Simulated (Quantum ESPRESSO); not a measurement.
# Collinear magnetic orders of FeAs (Westerveldite) with Quantum ESPRESSO, part 2 of 2

Wanted: the moments of FeAs (Westerveldite) and the energy of each order that was tried.

Quantum ESPRESSO 7.5; PBEsol; plane waves with GBRV 1.5 PBEsol potentials, no spin-orbit coupling.

So far, absolute magnetization (μB): step 2 (start 1: ferro ++++) 3.68.

The database entry behind the starting cell differs from later determinations by our own check (old inner coordinates), so it need not match the best structure at ambient conditions.

### 3. Run 2 (antiferro ++−−) (continued)

Spin moment in the atom's sphere by atom:

```tsv
atom	spin moment in the atom's sphere (μB)
Fe1	1.06
Fe2	1.06
Fe3	-1.06
Fe4	-1.06
As5	0.00
As6	0.00
As7	0.00
As8	0.00
```

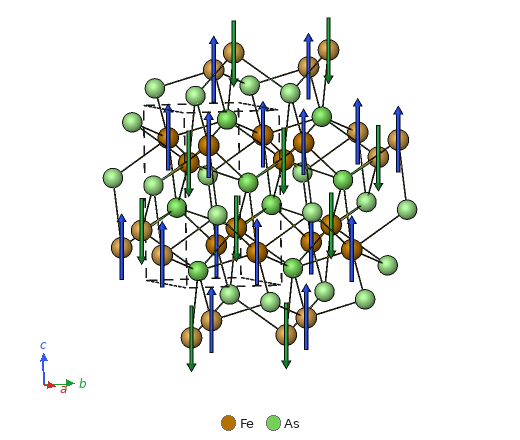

Spin moment in the atom's sphere as arrows, the longest 1.06 μB. Up and down stand for the sign. Arrows give size and sign along the axis of quantisation, drawn up and down the page. The two directions have two colours. 1×2×1 cells are drawn. Some periodic images of atoms are drawn too.

This step gave:

| Quantity | Value |
| --- | --- |
| smearing term TS | 0.2166 eV |
| magnetization | 0 μB |
| absolute magnetization | 4.695 μB |
| final state | antiferromagnetic |

### 4. Run 3, typed as antiferro +−+−

pw.in

```
&CONTROL
  calculation = 'scf'
  prefix = 'pwscf'
  outdir = './tmp'
  pseudo_dir = './pseudo'
  disk_io = 'nowf'
/
&SYSTEM
  ibrav = 0
  nat = 8
  ntyp = 3
  ecutwfc = 40
  ecutrho = 280
  nbnd = 55
  occupations = 'smearing'
  smearing = 'fd'
  degauss = 0.00734986
  nspin = 2
  starting_magnetization(1) = 0.175
  starting_magnetization(2) = -0.175
  starting_magnetization(3) = 0
/
&ELECTRONS
  conv_thr = 1.6d-08
  electron_maxstep = 150
  mixing_beta = 0.3
/
ATOMIC_SPECIES
Fe1    55.8450 fe_pbesol_v1.5.uspp.F.UPF
Fe2    55.8450 fe_pbesol_v1.5.uspp.F.UPF
As     74.9216 as_pbesol_v1.uspp.F.UPF
CELL_PARAMETERS angstrom
   5.4390000000    0.0000000000    0.0000000000
   0.0000000000    3.3730000000    0.0000000000
   0.0000000000    0.0000000000    6.0280000000
ATOMIC_POSITIONS crystal
Fe1     0.9900000000    0.7500000000    0.1900000000
Fe2     0.0100000000    0.2500000000    0.8100000000
Fe1     0.5100000000    0.2500000000    0.6900000000
Fe2     0.4900000000    0.7500000000    0.3100000000
As      0.8000000000    0.7500000000    0.5800000000
As      0.2000000000    0.2500000000    0.4200000000
As      0.7000000000    0.2500000000    0.0800000000
As      0.3000000000    0.7500000000    0.9200000000
K_POINTS automatic
6 8 4 0 0 0
```

Started as:

```console
OMP_NUM_THREADS=1 mpirun -n 4 pw.x -nk 4 -in pw.in > pw.out
```

The program printed:

```text
     [... lines left out ...]
Program PWSCF v.7.5 starts
     [... lines left out ...]
     number of atoms/cell      =            8
     [... lines left out ...]
     number of electrons       =        84.00
     number of Kohn-Sham states=           55
     kinetic-energy cutoff     =      40.0000  Ry
     charge density cutoff     =     280.0000  Ry
     scf convergence threshold =      1.6E-08
     [... lines left out ...]
      4 Sym. Ops. (no inversion) found ( 3 have fractional translation)
     [... lines left out ...]
     number of k points=    60  Fermi-Dirac smearing, width (Ry)=  0.0073
     [... lines left out ...]
     iteration # 18     ecut=    40.00 Ry     beta= 0.30
     [... lines left out ...]
     Magnetic moment per site  (integrated on atomic sphere of radius R)
     atom   1 (R=0.178)  charge= 14.1956  magn=  1.2675
     atom   2 (R=0.178)  charge= 14.1956  magn= -1.2675
     atom   3 (R=0.178)  charge= 14.1956  magn=  1.2675
     atom   4 (R=0.178)  charge= 14.1956  magn= -1.2675
     atom   5 (R=0.178)  charge=  2.4410  magn= -0.0047
     atom   6 (R=0.178)  charge=  2.4410  magn=  0.0047
     atom   7 (R=0.178)  charge=  2.4410  magn= -0.0047
     atom   8 (R=0.178)  charge=  2.4410  magn=  0.0047
     [... lines left out ...]
     the Fermi energy is    13.7847 ev
!    total energy              =   -1160.85809584 Ry
     estimated scf accuracy    <          2.5E-09 Ry
     smearing contrib. (-TS)   =      -0.01289075 Ry
     [... lines left out ...]
     total magnetization       =     0.00 Bohr mag/cell
     absolute magnetization    =     5.62 Bohr mag/cell
     convergence has been achieved in  18 iterations
```

It took 2.8 min on 4 MPI ranks of Arm Neoverse V2, shared host; peak memory 0.86 GiB.

Spin moment in the atom's sphere by atom:

```tsv
atom	spin moment in the atom's sphere (μB)
Fe1	1.27
Fe2	-1.27
Fe3	1.27
Fe4	-1.27
As5	0.00
As6	0.00
As7	0.00
As8	0.00
```

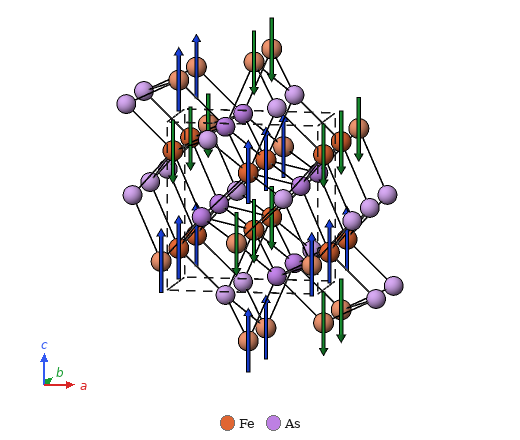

Spin moment in the atom's sphere as arrows, the longest 1.27 μB. Up and down stand for the sign. Arrows give size and sign along the axis of quantisation, drawn up and down the page. The two directions have two colours. 1×2×1 cells are drawn. Some periodic images of atoms are drawn too.

Numbers from this step:

| Property | Result |
| --- | --- |
| smearing term TS | 0.1754 eV |
| magnetization | 0 μB |
| absolute magnetization | 5.617 μB |
| final state | antiferromagnetic |

### 5. Energies of the orders

An order is kept where moments of 0.15 μB or more survive with the typed signs; meshes match where a doubled cell samples the same k points as the first cell.

Orders:

```tsv
start	final state	typed order kept	energy over the lowest (meV a seeded atom)	largest site moment (μB)	net moment (μB a cell of the first run)	mesh matched	CPU time (s)
ferro ++++	ferromagnetic	yes	21.8	0.8026	2.957	yes	798.5
antiferro ++--	antiferromagnetic	yes	8.65	1.059	0	yes	777.8
antiferro +-+-	antiferromagnetic	yes	0	1.268	0	yes	675.4
```

### 6. What came out

| Quantity | Value |
| --- | --- |
| lowest state found | antiferromagnetic (from antiferro +-+-) |
| largest site moment | 1.27 μB |
| next state with moments | antiferromagnetic, 8.65 meV a seeded atom higher |

The smearing terms TS of the orders run from 44 to 71 meV a seeded atom, so the differences would change at a smaller width: an order with a larger TS is lowered more by the smearing. This is the lowest of 3 collinear or spinless starts, no proof of the ground state. A computed site moment is spin alone and hangs on the region that is counted: the program's spheres do not touch and miss the tail of the moment. Measured moments hold any orbital part as well, and belong to the order of the sample, which need not be the order of this run. Energies are free energies at an electronic temperature of 1160 K, which lowers moments and differences where the moments are itinerant.

Calculation against experiment:

| quantity | measured | in the sphere |
| --- | --- | --- |
| moment (Fe) (μB) | 0.5 | 1.27 (+153.5 %) |

Measured values from arxiv:1012.5311 (2010).

How well it matches: The moment is off by +153.5 %. No cell relaxation is part of this session.

[Logs and program files are shortened in this print: banners, set-up blocks, solver, clock and traceback lines can be left out without a mark of their own.]

[Logs are printed without paths, hosts, clocks, repeated set-up lines and the standing remarks that a program may print on its own settings, such as how far it seeks lower states.]

[Hosts, paths, dates, database ids (printed as entryN), source tags and the programs' standing remarks are cut or masked in the printed files.]

[Where a cell is said to come from a database of computed structures, the database is the Materials Project.]
